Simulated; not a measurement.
# InCl: the cell at several levels of theory, part 2 of 3

Plane waves. Earlier steps stand in the parts before.

### 3 Relaxation with r2SCAN+rVV10

Start: the result of step 2.

File input.yaml:

```yaml
crystal:
  lattice:
    - [2.154442995, -6.0332796025, 0.0]
    - [2.154442995, 6.0332796025, 0.0]
    - [0.0, 0.0, 4.4416852627]
  atoms:
    - { symbol: In, position: [0.3907465124, 0.6092534876, 0.75] }
    - { symbol: In, position: [0.6092534876, 0.3907465124, 0.25] }
    - { symbol: Cl, position: [0.8463405252, 0.1536594748, 0.25] }
    - { symbol: Cl, position: [0.1536594748, 0.8463405252, 0.75] }
kpoints:
  mp_grid: { grid: [6, 6, 6] }
hamiltonian:
  xc: r2scan
  dispersion: rvv10
scf:
  occupations: { method: fermi_dirac, width: 0.02 }
relax:
  f_tol: 0.005
  cell: {}
output:
  write_density: true
  write_potential: true
  elf: true
  volumetric_format: npy
```

On the command line:

```bash
dft run input.yaml --threads 2 --pin off --max-ram 2211MiB --backend cpu --events-out ev --progress --plain --runs-dir out
```

Standard output:

```text
Warning: RAYON_NUM_THREADS=2 ignored (pool sized by the plan → 2); use --threads N
[... 2 set-up lines as earlier in the session ...]
Pseudopotential: In, paw, valence charge 13, recommended cutoff 500 eV (meta_gga), In.paw
Pseudopotential: Cl, paw, valence charge 7, recommended cutoff 500 eV (meta_gga), Cl.paw
Functional definition: r2SCAN+rVV10
  parameter k0 = 0.174
  parameter k1 = 0.065
  parameter a1 = 4.9479
  exchange = r2scan_x(k0 = k0, k1 = k1, a1 = a1)
  correlation = r2scan_c + rvv10(11.95, 0.0093)
Crystal: 4 atoms, lattice volume = 115.469 Å³
Basis set: ecut = 500 eV, 2917 PW (Γ), exchange–correlation on 216×216×160 points (64 copies of the dense FFT grid, shifted against one another)
Bands: 24, of which v1, the nominal top of the filled ones, is band 20 counted from 1 (19 counted from 0)
[... 2 set-up lines as earlier in the session ...]
k-points: 52 of 216
[... 3 set-up lines as earlier in the session ...]
rVV10 density: all electrons in the spheres
PAW frozen core: In, regenerated for the run's functional (the file was generated under x = pbe(κ = 0.804, μ = 0.2195149727645171), c = pbe(β = 0.06672455060314922))
PAW frozen core: Cl, regenerated for the run's functional (the file was generated under x = pbe(κ = 0.804, μ = 0.2195149727645171), c = pbe(β = 0.06672455060314922))
PAW one-centre angular grid: In, 590 points (default); XC on 289 of its mesh's 2783 points in the sphere
PAW one-centre angular grid: Cl, 302 points (default); XC on 160 Gauss nodes
[... 2 set-up lines as earlier in the session ...]
Functional: x = r2scan, c = r2scan + rvv10(b = 11.95, C = 0.0093); τ floored in thin density (d = 2e-4 eV/Å³)
SCF iter   1: F=—  HF=-13389.450327 eV  |F-HF|=—  |Δ(HF+E_count)|=         —  Δρ=5.93e-3  dr2=3.06e-2  dr2_τ=1.80e-3  ethr=1.77e-3  ⟨swp⟩=6.8  Hψ=5890  notcnv=0
preconditioner: auto → Resta (q_TF=auto, 2.286 Å⁻¹)  ε∞=3.5  [insulator: Δε(μ)=1.199 eV  Ē_g=13.751 eV  σ=0.020 eV  W_gap=1.00  n_scr=26 (ndim 8)  ℏωp=21.9 eV  f_vac=0.012  D(μ)=0.00/eV (n_scr^D=0)  ε∞_Penn≈3.5]
SCF iter   2: F=—  HF=-13389.459598 eV  |F-HF|=—  |Δ(HF+E_count)|=   9.27e-3  Δρ=2.30e-3  dr2=3.97e-3  dr2_τ=3.25e-4  ethr=7.66e-5  ⟨swp⟩=3.0  Hψ=2892  notcnv=0
SCF iter   3: F=—  HF=-13389.460096 eV  |F-HF|=—  |Δ(HF+E_count)|=   4.97e-4  Δρ=8.14e-4  dr2=6.13e-4  dr2_τ=2.71e-5  ethr=9.93e-6  ⟨swp⟩=3.0  Hψ=2384  notcnv=0
SCF iter   4: F=—  HF=-13389.460269 eV  |F-HF|=—  |Δ(HF+E_count)|=   1.74e-4  Δρ=9.90e-5  dr2=1.20e-5  dr2_τ=1.12e-6  ethr=1.53e-6  ⟨swp⟩=2.2  Hψ=1819  notcnv=0
SCF iter   5: F=—  HF=-13389.460265 eV  |F-HF|=—  |Δ(HF+E_count)|=   3.79e-6  Δρ=3.25e-5  dr2=1.63e-6  dr2_τ=7.43e-8  ethr=2.99e-8  ⟨swp⟩=3.0  Hψ=2288  notcnv=0
SCF iter   6: F=-13389.460266 eV  HF=-13389.460266 eV  |F-HF|=3.15e-8  |Δ(HF+E_count)|=   2.33e-7  Δρ=8.26e-6  dr2=8.64e-8  dr2_τ=1.04e-8  ethr=2.50e-10  ⟨swp⟩=7.0  Hψ=9257  notcnv=0
SCF 1 converged in 6 iterations: F = -13389.460266 eV  dr2 = 8.64e-8
relax step   1: F+E_penalty+E_count = -13389.46026569 eV  Δ(F+E_penalty+E_count) = +0.000e0 eV  max|allowed force component| = 1.198e-1 eV/Å  Δτ_max = 0.0000 Å  P = -0.625 GPa  Ω = 115.469 Å³  (6 SCF iters, dr2 threshold 1.00e-7 eV, accepted)
Crystal: 4 atoms, lattice volume = 113.626 Å³
Basis set: ecut = 500 eV, 2867 PW (Γ), exchange–correlation on 216×216×160 points (64 copies of the dense FFT grid, shifted against one another)
rVV10 density: all electrons in the spheres
[... 2 set-up lines as earlier in the session ...]
iter 1 solved again at ethr=9.29e-5 eV; its pass at ethr=3.10e-3 eV (dr2=3.72e-2 eV) is discarded
SCF iter   1: F=—  HF=-13389.459973 eV  |F-HF|=—  |Δ(HF+E_count)|=         —  Δρ=3.47e-3  dr2=3.75e-2  dr2_τ=7.60e-2  ethr=9.29e-5  ⟨swp⟩=1.2  Hψ=7122  notcnv=0
preconditioner: auto → Resta (q_TF=auto, 2.293 Å⁻¹)  ε∞=3.6  [insulator: Δε(μ)=1.164 eV  Ē_g=13.737 eV  σ=0.020 eV  W_gap=1.00  n_scr=26 (ndim 8)  ℏωp=22.0 eV  f_vac=0.008  D(μ)=0.00/eV (n_scr^D=0)  ε∞_Penn≈3.6]
SCF iter   2: F=—  HF=-13389.471606 eV  |F-HF|=—  |Δ(HF+E_count)|=   1.16e-2  Δρ=7.80e-4  dr2=9.75e-4  dr2_τ=2.46e-4  ethr=9.29e-5  ⟨swp⟩=3.0  Hψ=2775  notcnv=0
SCF iter   3: F=—  HF=-13389.471984 eV  |F-HF|=—  |Δ(HF+E_count)|=   3.78e-4  Δρ=3.56e-4  dr2=2.06e-4  dr2_τ=9.09e-6  ethr=2.44e-6  ⟨swp⟩=2.3  Hψ=1984  notcnv=0
SCF iter   4: F=—  HF=-13389.472034 eV  |F-HF|=—  |Δ(HF+E_count)|=   4.98e-5  Δρ=9.76e-5  dr2=1.44e-5  dr2_τ=1.36e-6  ethr=5.16e-7  ⟨swp⟩=2.2  Hψ=1926  notcnv=0
SCF iter   5: F=—  HF=-13389.472041 eV  |F-HF|=—  |Δ(HF+E_count)|=   6.75e-6  Δρ=2.83e-5  dr2=1.26e-6  dr2_τ=8.76e-8  ethr=3.60e-8  ⟨swp⟩=2.3  Hψ=2199  notcnv=0
SCF iter   6: F=-13389.472041 eV  HF=-13389.472041 eV  |F-HF|=5.23e-9  |Δ(HF+E_count)|=   3.45e-7  Δρ=7.49e-6  dr2=7.14e-8  dr2_τ=6.14e-9  ethr=1.00e-9  ⟨swp⟩=9.1  Hψ=9021  notcnv=0
SCF 2 converged in 6 iterations: F = -13389.472041 eV  dr2 = 7.14e-8
relax step   2: F+E_penalty+E_count = -13389.47204086 eV  Δ(F+E_penalty+E_count) = -1.178e-2 eV  max|allowed force component| = 2.941e-2 eV/Å  Δτ_max = 0.0525 Å  P = -0.254 GPa  Ω = 113.626 Å³  energy of the carried Pulay correction = +2.026e-4 eV  (6 SCF iters, dr2 threshold 4.00e-7 eV, accepted)
Crystal: 4 atoms, lattice volume = 112.374 Å³
Basis set: ecut = 500 eV, 2835 PW (Γ), exchange–correlation on 216×216×160 points (64 copies of the dense FFT grid, shifted against one another)
rVV10 density: all electrons in the spheres
iter 1 solved again at ethr=8.69e-6 eV; its pass at ethr=3.10e-3 eV (dr2=3.47e-3 eV) is discarded
SCF iter   1: F=—  HF=-13389.468724 eV  |F-HF|=—  |Δ(HF+E_count)|=         —  Δρ=9.96e-4  dr2=3.35e-3  dr2_τ=8.06e-3  ethr=8.69e-6  ⟨swp⟩=2.0  Hψ=7436  notcnv=0
preconditioner: auto → Resta (q_TF=auto, 2.297 Å⁻¹)  ε∞=3.6  [insulator: Δε(μ)=1.139 eV  Ē_g=13.777 eV  σ=0.020 eV  W_gap=1.00  n_scr=26 (ndim 8)  ℏωp=22.2 eV  f_vac=0.008  D(μ)=0.00/eV (n_scr^D=0)  ε∞_Penn≈3.6]
SCF iter   2: F=—  HF=-13389.473685 eV  |F-HF|=—  |Δ(HF+E_count)|=   4.96e-3  Δρ=3.51e-4  dr2=4.22e-4  dr2_τ=2.73e-5  ethr=8.38e-6  ⟨swp⟩=2.9  Hψ=2581  notcnv=0
SCF iter   3: F=—  HF=-13389.473625 eV  |F-HF|=—  |Δ(HF+E_count)|=   6.01e-5  Δρ=1.49e-4  dr2=4.63e-5  dr2_τ=1.50e-6  ethr=1.06e-6  ⟨swp⟩=2.4  Hψ=1817  notcnv=0
SCF iter   4: F=—  HF=-13389.473615 eV  |F-HF|=—  |Δ(HF+E_count)|=   1.01e-5  Δρ=4.03e-5  dr2=2.96e-6  dr2_τ=2.64e-7  ethr=1.16e-7  ⟨swp⟩=2.9  Hψ=2212  notcnv=0
SCF iter   5: F=-13389.473616 eV  HF=-13389.473616 eV  |F-HF|=3.37e-8  |Δ(HF+E_count)|=   8.27e-7  Δρ=1.23e-5  dr2=1.93e-7  dr2_τ=2.32e-8  ethr=6.43e-10  ⟨swp⟩=7.2  Hψ=9414  notcnv=0
SCF 3 converged in 5 iterations: F = -13389.473616 eV  dr2 = 1.93e-7
relax step   3: F+E_penalty+E_count = -13389.47361570 eV  Δ(F+E_penalty+E_count) = -1.575e-3 eV  max|allowed force component| = 2.121e-2 eV/Å  Δτ_max = 0.0171 Å  P = +0.106 GPa  Ω = 112.374 Å³  energy of the carried Pulay correction = +3.422e-4 eV  (5 SCF iters, dr2 threshold 2.57e-7 eV, accepted)
Crystal: 4 atoms, lattice volume = 112.572 Å³
Basis set: ecut = 500 eV, 2837 PW (Γ), exchange–correlation on 216×216×160 points (64 copies of the dense FFT grid, shifted against one another)
rVV10 density: all electrons in the spheres
iter 1 solved again at ethr=1.73e-6 eV; its pass at ethr=3.10e-3 eV (dr2=6.93e-4 eV) is discarded
SCF iter   1: F=—  HF=-13389.472750 eV  |F-HF|=—  |Δ(HF+E_count)|=         —  Δρ=5.80e-4  dr2=7.25e-4  dr2_τ=2.19e-3  ethr=1.73e-6  ⟨swp⟩=2.6  Hψ=6794  notcnv=0
preconditioner: auto → Resta (q_TF=auto, 2.296 Å⁻¹)  ε∞=3.6  [insulator: Δε(μ)=1.147 eV  Ē_g=13.766 eV  σ=0.020 eV  W_gap=1.00  n_scr=26 (ndim 8)  ℏωp=22.1 eV  f_vac=0.008  D(μ)=0.00/eV (n_scr^D=0)  ε∞_Penn≈3.6]
SCF iter   2: F=—  HF=-13389.473942 eV  |F-HF|=—  |Δ(HF+E_count)|=   1.19e-3  Δρ=1.40e-4  dr2=3.13e-5  dr2_τ=5.78e-6  ethr=1.73e-6  ⟨swp⟩=2.0  Hψ=2498  notcnv=0
SCF iter   3: F=—  HF=-13389.473937 eV  |F-HF|=—  |Δ(HF+E_count)|=   4.73e-6  Δρ=8.37e-5  dr2=8.88e-6  dr2_τ=3.28e-7  ethr=7.81e-8  ⟨swp⟩=3.0  Hψ=2220  notcnv=0
SCF iter   4: F=—  HF=-13389.473936 eV  |F-HF|=—  |Δ(HF+E_count)|=   6.94e-7  Δρ=1.26e-5  dr2=2.55e-7  dr2_τ=3.96e-8  ethr=2.22e-8  ⟨swp⟩=2.1  Hψ=1719  notcnv=0
SCF iter   5: F=-13389.473936 eV  HF=-13389.473936 eV  |F-HF|=2.49e-9  |Δ(HF+E_count)|=   1.15e-7  Δρ=4.39e-6  dr2=2.46e-8  dr2_τ=1.45e-9  ethr=2.20e-10  ⟨swp⟩=9.1  Hψ=8396  notcnv=0
SCF 4 converged in 5 iterations: F = -13389.473936 eV  dr2 = 2.46e-8
relax step   4: F+E_penalty+E_count = -13389.47393649 eV  Δ(F+E_penalty+E_count) = -3.208e-4 eV  max|allowed force component| = 8.006e-3 eV/Å  Δτ_max = 0.0068 Å  P = +0.018 GPa  Ω = 112.572 Å³  energy of the carried Pulay correction = +3.200e-4 eV  (5 SCF iters, dr2 threshold 8.80e-8 eV, accepted)
Crystal: 4 atoms, lattice volume = 112.281 Å³
Basis set: ecut = 500 eV, 2845 PW (Γ), exchange–correlation on 216×216×160 points (64 copies of the dense FFT grid, shifted against one another)
rVV10 density: all electrons in the spheres
iter 1 solved again at ethr=6.57e-7 eV; its pass at ethr=3.10e-3 eV (dr2=2.63e-4 eV) is discarded
SCF iter   1: F=—  HF=-13389.468911 eV  |F-HF|=—  |Δ(HF+E_count)|=         —  Δρ=4.55e-4  dr2=2.39e-4  dr2_τ=2.45e-3  ethr=6.57e-7  ⟨swp⟩=2.5  Hψ=8303  notcnv=0
preconditioner: auto → Resta (q_TF=auto, 2.297 Å⁻¹)  ε∞=3.6  [insulator: Δε(μ)=1.201 eV  Ē_g=13.768 eV  σ=0.020 eV  W_gap=1.00  n_scr=26 (ndim 8)  ℏωp=22.2 eV  f_vac=0.007  D(μ)=0.00/eV (n_scr^D=0)  ε∞_Penn≈3.6]
SCF iter   2: F=—  HF=-13389.474272 eV  |F-HF|=—  |Δ(HF+E_count)|=   5.36e-3  Δρ=1.69e-4  dr2=2.85e-5  dr2_τ=1.26e-6  ethr=5.98e-7  ⟨swp⟩=3.0  Hψ=2863  notcnv=0
SCF iter   3: F=—  HF=-13389.474278 eV  |F-HF|=—  |Δ(HF+E_count)|=   6.06e-6  Δρ=8.51e-5  dr2=7.73e-6  dr2_τ=2.67e-7  ethr=7.12e-8  ⟨swp⟩=2.6  Hψ=1777  notcnv=0
SCF iter   4: F=—  HF=-13389.474274 eV  |F-HF|=—  |Δ(HF+E_count)|=   3.81e-6  Δρ=1.64e-5  dr2=2.66e-7  dr2_τ=2.58e-8  ethr=1.93e-8  ⟨swp⟩=2.0  Hψ=1664  notcnv=0
SCF iter   5: F=—  HF=-13389.474275 eV  |F-HF|=—  |Δ(HF+E_count)|=   4.52e-7  Δρ=7.15e-6  dr2=4.26e-8  dr2_τ=1.88e-9  ethr=6.65e-10  ⟨swp⟩=2.0  Hψ=2186  notcnv=0
SCF iter   6: F=-13389.474275 eV  HF=-13389.474275 eV  |F-HF|=2.84e-10  |Δ(HF+E_count)|=   4.48e-8  Δρ=1.28e-6  dr2=2.82e-9  dr2_τ=1.00e-10  ethr=4.05e-11  ⟨swp⟩=8.1  Hψ=7942  notcnv=0
SCF 5 converged in 6 iterations: F = -13389.474275 eV  dr2 = 2.82e-9
relax step   5: F+E_penalty+E_count = -13389.47427478 eV  Δ(F+E_penalty+E_count) = -3.383e-4 eV  max|allowed force component| = 1.106e-2 eV/Å  Δτ_max = 0.0025 Å  P = +0.037 GPa  Ω = 112.281 Å³  energy of the carried Pulay correction = +3.526e-4 eV  (6 SCF iters, dr2 threshold 1.62e-8 eV, accepted)
Crystal: 4 atoms, lattice volume = 112.501 Å³
Basis set: ecut = 500 eV, 2853 PW (Γ), exchange–correlation on 216×216×160 points (64 copies of the dense FFT grid, shifted against one another)
rVV10 density: all electrons in the spheres
iter 1 solved again at ethr=2.49e-7 eV; its pass at ethr=3.10e-3 eV (dr2=9.95e-5 eV) is discarded
SCF iter   1: F=—  HF=-13389.473725 eV  |F-HF|=—  |Δ(HF+E_count)|=         —  Δρ=2.53e-4  dr2=8.03e-5  dr2_τ=1.14e-3  ethr=2.49e-7  ⟨swp⟩=2.9  Hψ=7011  notcnv=0
preconditioner: auto → Resta (q_TF=auto, 2.296 Å⁻¹)  ε∞=3.6  [insulator: Δε(μ)=1.191 eV  Ē_g=13.763 eV  σ=0.020 eV  W_gap=1.00  n_scr=26 (ndim 8)  ℏωp=22.1 eV  f_vac=0.008  D(μ)=0.00/eV (n_scr^D=0)  ε∞_Penn≈3.6]
SCF iter   2: F=—  HF=-13389.474366 eV  |F-HF|=—  |Δ(HF+E_count)|=   6.41e-4  Δρ=8.15e-5  dr2=7.72e-6  dr2_τ=9.92e-7  ethr=2.01e-7  ⟨swp⟩=2.1  Hψ=2500  notcnv=0
SCF iter   3: F=—  HF=-13389.474372 eV  |F-HF|=—  |Δ(HF+E_count)|=   5.91e-6  Δρ=3.32e-5  dr2=7.04e-7  dr2_τ=1.11e-7  ethr=1.93e-8  ⟨swp⟩=2.0  Hψ=1640  notcnv=0
SCF iter   4: F=—  HF=-13389.474364 eV  |F-HF|=—  |Δ(HF+E_count)|=   7.87e-6  Δρ=1.15e-5  dr2=1.20e-7  dr2_τ=5.86e-9  ethr=1.76e-9  ⟨swp⟩=2.0  Hψ=1664  notcnv=0
SCF iter   5: F=-13389.474364 eV  HF=-13389.474364 eV  |F-HF|=7.46e-11  |Δ(HF+E_count)|=   1.08e-7  Δρ=1.87e-6  dr2=5.76e-9  dr2_τ=8.01e-10  ethr=1.91e-11  ⟨swp⟩=6.3  Hψ=8340  notcnv=0
SCF 6 converged in 5 iterations: F = -13389.474364 eV  dr2 = 5.76e-9
relax step   6: F+E_penalty+E_count = -13389.47436432 eV  Δ(F+E_penalty+E_count) = -8.955e-5 eV  max|allowed force component| = 1.945e-3 eV/Å  Δτ_max = 0.0066 Å  P = +0.006 GPa  Ω = 112.501 Å³  energy of the carried Pulay correction = +3.280e-4 eV  (5 SCF iters, dr2 threshold 7.64e-9 eV, accepted)
rVV10 density: all electrons in the spheres
[... 1 set-up line as earlier in the session ...]
iter 1 solved again at ethr=2.10e-7 eV; its pass at ethr=3.10e-3 eV (dr2=8.38e-5 eV) is discarded
SCF iter   1: F=—  HF=-13389.474106 eV  |F-HF|=—  |Δ(HF+E_count)|=         —  Δρ=3.25e-5  dr2=1.40e-7  dr2_τ=7.93e-7  ethr=2.10e-7  ⟨swp⟩=3.3  Hψ=9487  notcnv=0
preconditioner: auto → Resta (q_TF=auto, 2.296 Å⁻¹)  ε∞=3.6  [insulator: Δε(μ)=1.195 eV  Ē_g=13.765 eV  σ=0.020 eV  W_gap=1.00  n_scr=26 (ndim 8)  ℏωp=22.1 eV  f_vac=0.008  D(μ)=0.00/eV (n_scr^D=0)  ε∞_Penn≈3.6]
SCF iter   2: F=—  HF=-13389.474102 eV  |F-HF|=—  |Δ(HF+E_count)|=   4.09e-6  Δρ=1.66e-5  dr2=3.46e-8  dr2_τ=3.65e-8  ethr=3.51e-10  ⟨swp⟩=2.0  Hψ=2289  notcnv=0
SCF iter   3: F=—  HF=-13389.474102 eV  |F-HF|=—  |Δ(HF+E_count)|=   1.73e-7  Δρ=2.67e-6  dr2=1.38e-9  dr2_τ=1.01e-9  ethr=8.64e-11  ⟨swp⟩=2.0  Hψ=2288  notcnv=0
SCF iter   4: F=—  HF=-13389.474103 eV  |F-HF|=—  |Δ(HF+E_count)|=   4.30e-9  Δρ=2.10e-7  dr2=5.31e-11  dr2_τ=7.78e-12  ethr=3.45e-12  ⟨swp⟩=2.0  Hψ=2288  notcnv=0
SCF iter   5: F=-13389.474103 eV  HF=-13389.474103 eV  |F-HF|=0.00e0  |Δ(HF+E_count)|=  4.55e-11  Δρ=7.09e-8  dr2=9.46e-12  dr2_τ=4.41e-13  ethr=1.00e-12  ⟨swp⟩=6.1  Hψ=6062  notcnv=0
SCF 7 converged in 5 iterations: F = -13389.474103 eV  dr2 = 9.46e-12
relax step   7: F+E_penalty+E_count = -13389.47410250 eV  Δ(F+E_penalty+E_count) = +2.618e-4 eV  max|allowed force component| = 1.919e-3 eV/Å  Δτ_max = 0.0000 Å  P = +0.004 GPa  Ω = 112.501 Å³  stress off target by 6.69e-3 GPa  SCF on the basis re-selected at this cell (its energy is not comparable with the rows above)  (5 SCF iters)
basis re-selected at this cell: Δ(F+E_penalty+E_count) = +2.618e-4 eV, ΔP = -0.002 GPa vs the last step (what re-selecting the basis moved, of the pressure what is left beyond the Pulay correction that the steps carried, after the strain that the cell walked since its last selection, with what the two solves' SCF thresholds leave and, on support functions, any second-order correction that the steps lacked; it is no measure of the basis error at this ecutwfc). This SCF's stress stands 6.69e-3 GPa from its target on what of the cell is left free (relax.cell.stress_tol is 5.00e-2 GPa) and its largest allowed force component is 1.92e-3 eV/Å (relax.f_tol is 5.00e-3 eV/Å): within both
SCF converged after 5 iterations
Free energy (F): -13389.474103 eV
Harris-Foulkes:  -13389.474103 eV  (|F-HF|=0.00e0)
Internal energy: -13389.474103 eV  (E = F + TS)
E sigma→0 (E₀):  -13389.474103 eV
Fermi energy:    6.449733 eV
--- Per-component energies (eV) ---
  E_band       = -186.158492
  E_kinetic    = 798.672438
  E_local      = -2981.291177  (includes V_loc(G=0)·N_el)
  E_nonlocal   = 789.103402
  E_hartree    = 1128.915190
  E_xc         = -607.087055
  E_vxc        = -483.792600  (∫ρ·V_xc dr)
  E_paw        = -9689.127270  (= ΣΔE_a)
  E_vpaw       = -595.727254  (= ΣTr[D̂ρ^β])
  E_aug_tail   = 0.000067  (compensation charges beyond the density's cutoff)
  E_vtau       = 29.046189  (kinetic-family band-sum trace: ∫τ·v_τ [+ j·A + Jᵃ·Aᵃ] dr)
  E_ewald      = -2830.317976
  E_core_change = 1.658278  (= ΣΔE_core)
  E_smearing   = -0.000000  (= −TS)
  E_closure    = 0.000000  (closes the sum)
  Σ components = -13389.474103   (vs F -13389.474103, Δ=0.00e0)
--- Forces (eV/Å), atoms counted from 1 ---
  atom   1  In     0.00000000     0.00191919     0.00000000
  atom   2  In    -0.00000000    -0.00191919    -0.00000000
  atom   3  Cl     0.00000000     0.00167530     0.00000000
  atom   4  Cl    -0.00000000    -0.00167530    -0.00000000
  max |Σ_I F_I| component: 6.94e-18 eV/Å
--- Stress (GPa, compression-positive) ---
        0.001970      -0.000000       0.000000
       -0.000000       0.002554      -0.000000
        0.000000      -0.000000       0.006691
  P = ⅓ Tr σ = 0.0037 GPa (0.037 kbar)
--- Band table (eV; the first three rows and the last of 52) ---
  k-point 0: bands = ["-10.6360", "-10.3203", "-8.9372", "-8.9268", "-8.8841", "-8.8649", "-8.8511", "-8.8372", "-8.8178", "-8.8099", "-8.7324", "-8.6301", "0.5441", "1.0601", "1.3756", "1.3937", "1.8089", "2.3488", "2.3874", "4.6535", "9.4263", "10.0650", "10.3144", "10.7702"]
  k-point 1: bands = ["-10.5940", "-10.3186", "-8.9349", "-8.9244", "-8.8766", "-8.8721", "-8.8605", "-8.8311", "-8.8145", "-8.8099", "-8.7399", "-8.6465", "0.4752", "0.6119", "0.9225", "1.8242", "1.8991", "2.4167", "2.9335", "4.7150", "8.9990", "9.6767", "10.0924", "10.8774"]
  k-point 2: bands = ["-10.4921", "-10.3306", "-8.9282", "-8.9203", "-8.8831", "-8.8756", "-8.8578", "-8.8222", "-8.8150", "-8.8118", "-8.7486", "-8.6877", "-0.0422", "0.1376", "1.1411", "1.9518", "2.1211", "2.4415", "3.7448", "4.7532", "8.1379", "9.3468", "9.7975", "10.2803"]
  k-point 51: bands = ["-10.3674", "-10.3674", "-8.8996", "-8.8996", "-8.8755", "-8.8755", "-8.8241", "-8.8241", "-8.8223", "-8.8223", "-8.7902", "-8.7902", "-0.5626", "-0.5626", "2.3190", "2.3190", "2.3787", "2.3787", "4.4859", "4.4859", "7.8515", "7.8515", "10.3090", "10.3090"]
--- Relaxed structure (6 steps of the walk, 6 accepted, 1 SCFs on fresh bases) ---
  F+E_penalty+E_count = -13389.47410250 eV   max|allowed force component| = 1.919e-3 eV/Å   (the final SCF, on the basis selected at the relaxed cell)
  cell:  # Å, volume = 112.5009 Å³
    - [2.094804814443034, -6.058592535120302, -3.0080201098197223e-33]
    - [2.094804814443034, 6.058592535120302, -1.0394125840680333e-33]
    - [-4.172176218439984e-33, 7.246419535693636e-34, 4.432110847057643]
  atoms:
    - { symbol: In, position: [0.3925671380204786, 0.6074328619795214, 0.75] }
    - { symbol: In, position: [0.6074328619795214, 0.3925671380204786, 0.25] }
    - { symbol: Cl, position: [0.83960896707632, 0.16039103292368, 0.25] }
    - { symbol: Cl, position: [0.16039103292368, 0.83960896707632, 0.75] }
```

It took 2.5 min on 2 threads of Intel Xeon Platinum 8259CL at 2.50GHz (Skylake/Cascade Lake), shared host; peak memory 1.1 GiB.

The steps:

```csv
step,energy change (meV/atom),largest force (eV/Å),pressure (GPa),volume (Å³/atom)
1,0.0,0.1198,-0.62,28.867
2,-2.9,0.0294,-0.25,28.407
3,-3.3,0.0212,0.11,28.093
4,-3.4,0.0080,0.02,28.143
5,-3.5,0.0111,0.04,28.070
6,-3.5,0.0019,0.01,28.125
7,-3.5,0.0019,0.00,28.125
```

Step 7 solves the same cell on a plane-wave basis chosen anew, so the energy can jump there without a move.

The table lists every geometry solved, with passes on a fresh basis, whose energies don't compare exactly with the rows above.

|  | before | after | change |
| --- | --- | --- | --- |
| a (Å) | 4.309 | 4.190 | -2.77 % |
| b (Å) | 12.067 | 12.117 | +0.42 % |
| c (Å) | 4.442 | 4.432 | -0.22 % |
| volume (Å³/atom) | 28.867 | 28.125 | -2.57 % |
| shortest distance (Å) | 2.861 | 2.813 | -1.66 % |
| space group | Cmcm | Cmcm | same |

Axes a, b and c in the maps are those of this run's conventional cell (a, b, c = 4.190, 12.117, 4.432 Å).

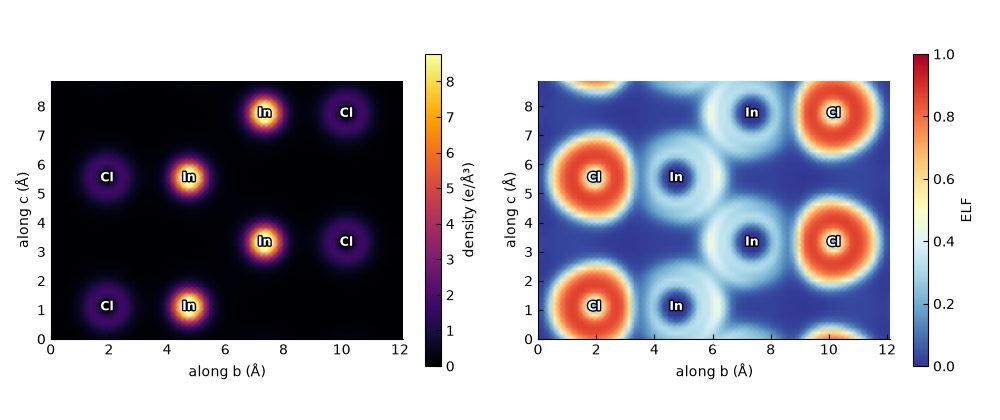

Density (left) and ELF (right) in a lattice plane of the grid's cell (edges 12.12 and 4.43 Å, at 0.000 of the third edge), which holds In and Cl. Only atoms in the plane are labelled; the density scale stops at 8.77 e/Å³. Both are smooth fields of the valence electrons: close to the nuclei they are not physical.

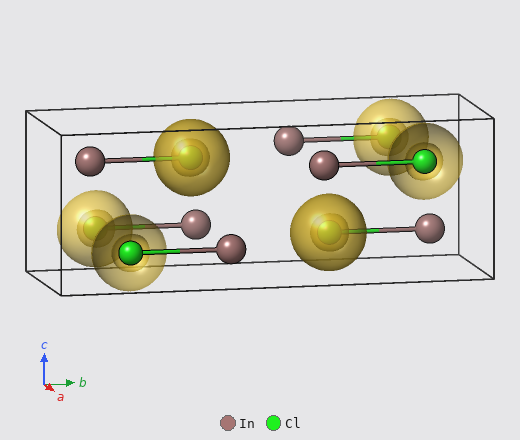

Surface of ELF = 0.81, drawn in one cell.

Outside the cores ELF peaks at 0.87 in the shell around Cl, 0.8 Å from Cl.

(Continued in part 3 of 3.)
